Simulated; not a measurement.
# Sb_O in CaO (Fm-3m), charge −1, part 2 of 2

Wanted: the geometry of Sb_O at charge −1 in CaO (Fm-3m), and the states that it brings. We take a cell of 54 host atoms with 1 O taken out and 1 Sb put in.

Plane-wave PAW DFT, r2SCAN; relaxation and single points of a defect supercell at fixed charge in a uniform background.

So far: Set-up; Relaxing the atoms, r2SCAN.

### Step 3. Single point

Level of this step: plane-wave PAW DFT, r2SCAN; single point of a charged defect supercell on the structure relaxed with r2SCAN; PAW set soft_1.

Defect states can disperse in a cell of this size, so the energy is taken again at a 2×2×2 shifted mesh, on the relaxed structure. This run also reports how far each state near the gap is spread.

The sampling is now a 2×2×2 shifted mesh.

File qm1.point/input.yaml:

```yaml
crystal:
  checkpoint: "../qm1.relax.run"
  host: checkpoint
total_charge: -1
basis:
  ecutwfc: 500
  xc_grid: 2
hamiltonian:
  xc: r2scan
  pseudopotentials: { kind: paw, paw: { folder: soft_1 } }
kpoints:
  mp_grid: { grid: [2, 2, 2], shift: [0.5, 0.5, 0.5] }
scf:
  occupations: { method: fermi_dirac, width: 0.01 }
  max_iter: 60
output:
  forces: true
  eigenvalues: true
  charged_corrections:
    epsilon: 3.85
    static_epsilon: 16.67
    defect_position: [0.5, 0.5, 0.5]
  eigenstates: { localisation: true }
  populations: true
  band_densities: [{ bands: [v1, v1] }, { bands: [c1, c1] }]
  write_density: true
  write_potential: true
  volumetric_format: npy
checkpoint:
  read: "../qm1.relax.run"
  write: "../qm1.point.run"
  compress: false
  write_wavefunctions: false
  write_every: 100000
```

Started as:

```bash
> dft run input.yaml --threads 4 --pin off --max-ram 15073MiB --backend cpu --events-out ev --progress --plain --runs-dir out
```

Numbers of over 12 decimals in the logs are rounded to 6 here.

Output:

```text
[...]
crystal.checkpoint: the structure is that of <dir>, a `relax` run, at its step 6: its result, under r2scan at a charge of -1 e; 54 atoms read, 0 with a starting moment; crystal.structure_sha256 for this input is
[...]
Crystal: 54 atoms, lattice volume = 744.345 Å³
Basis set: ecut = 500 eV, 18883 PW (Γ), exchange–correlation on 150×150×150 points (8 copies of the dense FFT grid, shifted against one another)
Bands: 275, of which v1, the nominal top of the filled ones, is band 221 counted from 1 (220 counted from 0)
Symmetry: 1 space group operations
[...]
k-points: 4 of 8 (time reversal used)
[...]
Stability of the state it starts from, as read at its close in the unpolarized treatment: not read negative (Ritz values of 1 − χ₀K, real part plus size of imaginary part, from 0.97 to 1.8, by its mixing steps under no symmetry)
[...]
SCF iter   7: F=-70552.229302 eV  HF=-70552.229302 eV  |F-HF|=3.01e-9  |Δ(HF+E_count)|=   9.17e-9  Δρ=1.00e-6  dr2=7.18e-9  dr2_τ=6.57e-10  ethr=2.26e-11  ⟨swp⟩=22.0  Hψ=9822  notcnv=0
SCF 1 converged in 7 iterations: F = -70552.229302 eV  dr2 = 7.18e-9
[...]
SCF converged after 7 iterations
Free energy (F): -70552.229302 eV
[...]
Internal energy: -70552.229302 eV  (E = F + TS)
E sigma→0 (E₀):  -70552.229302 eV
Fermi energy:    11.101828 eV
[...]
--- Forces (eV/Å), atoms counted from 1 ---
  atom   1  Ca    -0.00043648     0.00014349     0.00092699
  atom   2  O     -0.00282340    -0.00147184    -0.00090305
  [... 9 atoms left out ...]
  atom  12  O     -0.00730117    -0.00002232     0.00568022
  [... 3 atoms left out ...]
  atom  16  O     -0.00656639     0.00593800     0.00049621
  [... 11 atoms left out ...]
  atom  28  Sb     0.00378967     0.00168807     0.00140346
  atom  29  Ca    -0.01209966    -0.01281341    -0.03289365
  atom  30  O     -0.00500707    -0.00421816     0.00363219
  [... 2 atoms left out ...]
  atom  33  Ca    -0.01255255    -0.03015576    -0.01340102
  [... 1 atom left out ...]
  atom  35  Ca     0.03051378     0.01167586     0.01183800
  [... 9 atoms left out ...]
  atom  45  Ca    -0.03464123    -0.01093755    -0.01224167
  [... 1 atom left out ...]
  atom  47  Ca     0.01144192     0.02982608     0.01366477
  [... 3 atoms left out ...]
  atom  51  Ca     0.01246470     0.01349974     0.03176684
  [... 3 atoms left out ...]
  max |Σ_I F_I| component: 3.02e-2 eV/Å
--- Charged-cell corrections in eV (Makov–Payne, q = -1.000 e, ε = 3.850 of the electrons, 16.670 with the ions) ---
[...]
E_corr1          = +0.595995  (monopole, q²α_M/2εL)
  F Makov-Payne    = n/a  (the rows are of the electrons' constant alone; dft place-levels tells what screens the charge)
[...]
--- Band table (eV) ---
[...]
[... further k-points left out ...]
--- Löwdin populations: 54 sites ---
  site symbol       q [e]
     0     Ca      8.3252
     1      O      7.3685
  [... 9 atoms left out ...]
    11      O      7.3667
  [... 3 atoms left out ...]
    15      O      7.3667
  [... 11 atoms left out ...]
    27     Sb     16.9536
    28     Ca      8.3402
    29      O      7.3665
  [... 2 atoms left out ...]
    32     Ca      8.3402
  [... 1 atom left out ...]
    34     Ca      8.3402
  [... 9 atoms left out ...]
    44     Ca      8.3402
  [... 1 atom left out ...]
    46     Ca      8.3402
  [... 3 atoms left out ...]
    50     Ca      8.3402
  [... 3 atoms left out ...]
  spilling = 0.018850 (of n_electrons = 442.000000)
--- Band densities, each state counted as filled ---
  window                                       electrons  max residual (eV)  cut levels
  bands: [v1, v1]                               2.000000            9.3e-10           1
  bands: [c1, c1]                               2.000000             1.1e-4           1
```

It took 1.9 min on 4 threads of Arm Neoverse V2, shared host; peak memory 4.8 GiB; 7.3 min of CPU time.

The column dr2 measures how far the density is from self-consistency, as an energy; F and HF (Harris–Foulkes) agree once it is small.

Under r2SCAN at a 2×2×2 shifted mesh the largest force component on this structure is 0.03 eV/Å.

From eigenstates.tsv, first k-point; energies on the run's zero. The participation number counts the atoms that a state is spread over, of 54; bands count from 0.

```tsv
spin	band	energy (eV)	occupation	participation	largest share on	share
both	215	7.486	2.00	23.6	O52	0.06
both	216	7.601	2.00	22.7	O54	0.06
both	217	7.601	2.00	22.7	O2	0.06
both	218	9.963	2.00	3.9	Sb28	0.49
both	219	10.047	2.00	3.9	Sb28	0.49
both	220	10.047	2.00	3.9	Sb28	0.49
both	221	12.338	0.00	45.0	Ca33	0.03
both	222	12.338	0.00	45.0	Ca35	0.03
both	223	12.520	0.00	45.5	Ca29	0.03
both	224	12.818	0.00	43.3	Ca35	0.04
both	225	12.818	0.00	43.3	Ca33	0.04
```

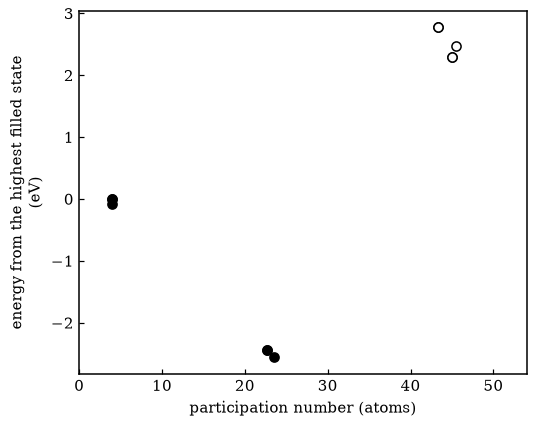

States next to the filling edge at the first k-point: energy against spread. Filled marks are occupied, open marks empty.

Under r2SCAN at the first k-point of a 2×2×2 shifted mesh, the highest filled state is spread over 4 of 54 atoms, and the lowest empty one, 2.29 eV above it, is spread over 45 of 54 atoms.

Löwdin populations of the atoms near the centre, and their excess over far atoms of the same element, which can also hold differences between inequivalent host sites (the log counts sites from 0):

```tsv
atom	distance from the centre (Å)	electrons	excess
Sb28	0.01	16.954	-
Ca35	2.65	8.340	0.007
Ca29	2.65	8.340	0.007
Ca33	2.66	8.340	0.007
Ca47	2.66	8.340	0.007
Ca51	2.66	8.340	0.007
Ca45	2.66	8.340	0.007
O12	3.49	7.367	-0.007
```

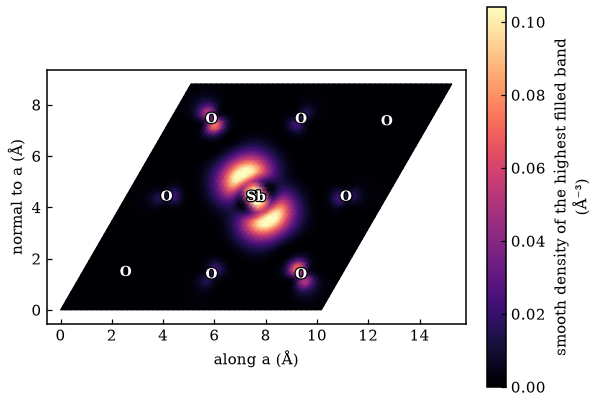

Smooth density of the highest filled band in the ac plane at fractional y = 0.500, through the centre, with atoms of O and Sb within 0.45 Å of it.

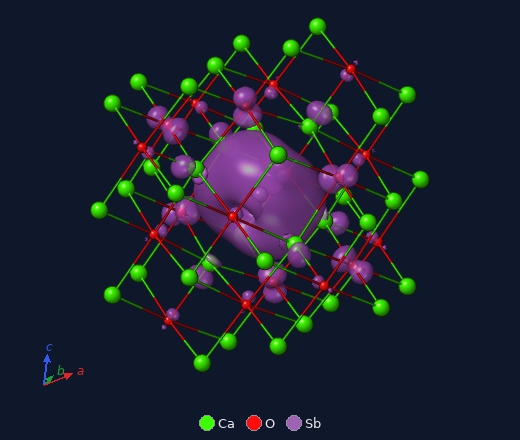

Surface of smooth density of the highest filled band = 0.017 Å⁻³, which holds about 70 % of the integral of its size. Atoms within 5.5 Å of the centre are drawn.

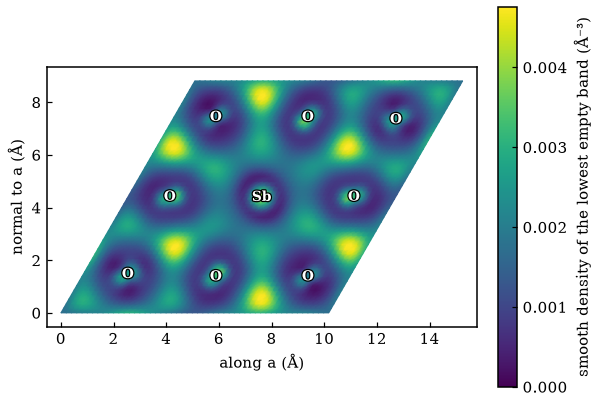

Smooth density of the lowest empty band in the ac plane at fractional y = 0.500, through the centre, with atoms of O and Sb within 0.45 Å of it.

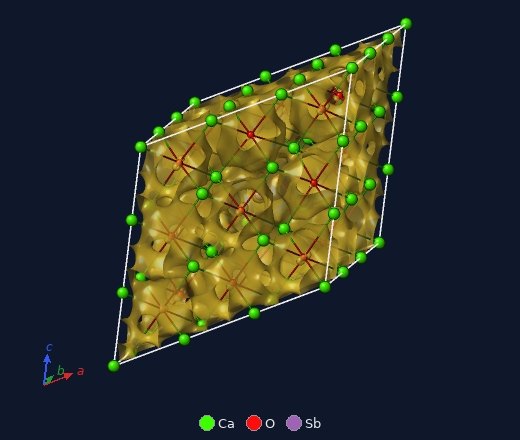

Surface of smooth density of the lowest empty band = 0.0025 Å⁻³, which holds about 70 % of the integral of its size. Bonds to atoms that aren't drawn are left out.

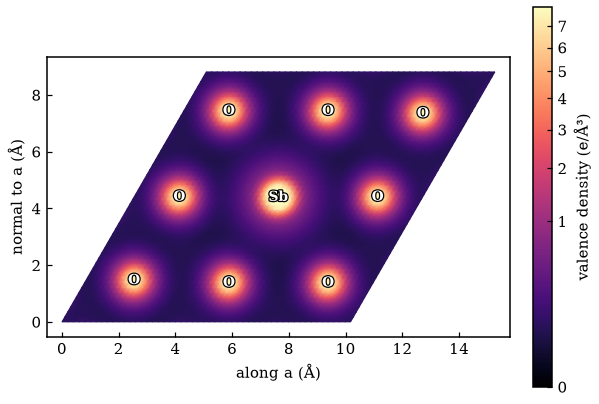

Valence density in the ac plane at fractional y = 0.500, through the centre, with atoms of O and Sb within 0.45 Å of it. It is the smooth field of the valence electrons, not physical close to the nuclei. The colour scale is stretched toward low values.

From the caveats of place-levels on the r2SCAN run of this state at a 2×2×2 shifted mesh, each cut to its opening words:

- charge −1: it parts from the run at its places by a charge that spreads by about 1.7 Å along one vector (1.4 Å or more is wide), by its potential at epsilon 3.85, taken [...]
- charge −1: its alignment with the host at atomic sites is doubtful: the cell is too small to show whether the defect's potential has decayed: take a larger one

### Step 4. What came out

| Quantity | Value |
| --- | --- |
| charge | −1 |
| total moment | none, the run has no spin polarisation |
| energy gained in the first finished relaxation of this state as set up | 6.41 eV, from the randomly displaced start |
| largest displacement from the ideal sites | 0.26 Å |
| neighbours of Sb28 | Ca 2.66, Ca 2.66, Ca 2.66, Ca 2.66, Ca 2.66, Ca 2.66 Å |
| move of Sb28 off its site | 0.00 Å |
| highest filled state at the first k-point | spread over 4 of 54 atoms |
| lowest empty state at the first k-point | 2.29 eV above it, spread over 45 of 54 atoms |

**Reading.** At charge −1 the cell relaxes by 6.41 eV from its start (a figure that depends in part on that start) in its first finished relaxation; after the last one (r2SCAN) atoms stand up to 0.26 Å from the ideal sites; at the first k-point the highest filled state is spread over 4 of 54 atoms and the lowest empty one lies 2.29 eV above it. place-levels (r2SCAN) holds charge −1 at 0 μB, and puts (0/−1) at 2.26 eV above the valence top, with a gap of 4.20 eV. The energy fell by 6.409 eV from the randomly displaced start; against the sites as typed, Ca35 ends farthest off, by 0.26 Å, once the mean shift is taken out. Against a neutral run at the same places, place-levels reads the difference in charge as wide (1.68 Å where it is widest against the cell, wide from 1.44 Å); the carrier so read can be that of either run. Keep in mind: r2SCAN makes the gap too small and tends to spread out bound carriers; spin–orbit coupling, which can matter with heavy atoms, is left out.

[Logs are printed without paths, hosts, clocks, repeated set-up lines and the standing remarks that a program may print on its own settings, such as how far it seeks lower states.]

[Hosts, paths, dates, database ids (printed as entryN), source tags and the programs' standing remarks are cut or masked in the printed files.]

[A defect's name tells the site on which it was built; relaxed atoms can leave that site.]

[For some hosts the program warned that the k-mesh of the response run may be too coarse for force constants and the static dielectric constant; such warnings are not shown here.]
